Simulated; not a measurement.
# X-ray emission from the valence band of 1H-MoTe₂ monolayer

1H-MoTe₂ monolayer, a = 3.560 Å in the plane. Calculated with the LDA functional (a plane-wave cutoff of 420 eV and 12 × 12 × 1 k-points). Each emission line was made from the density of states around the emitting atom, broadened by 0.2 eV (Gaussian, full width), by the core hole's lifetime and by 0.08 eV more for each eV of depth, for the lifetime of the hole that is left in the band, without transition matrix elements; energies count from the valence-band top, not from the core level.

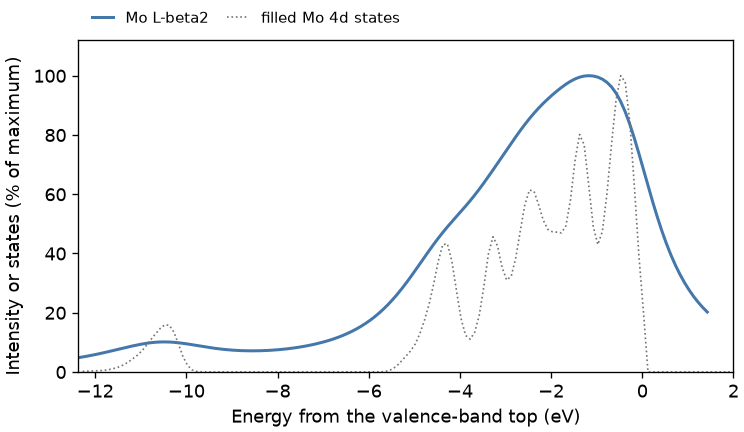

The maximum: Mo L-beta2 at −1.2 eV. Each line shows only some of the states around its own atom: Mo L-beta2 the d states of Mo.

Spin–orbit coupling is left out; with Te it would split and shift some states.

The run (SCF, states at listed k-points, fields at the nuclei and DOS, LDA, Te2Mo, 3 atoms, k-mesh 12×12×1, cutoff 420 eV) took 5.8 s on 4 threads of Intel Xeon 6975P-C (Granite Rapids), shared host.
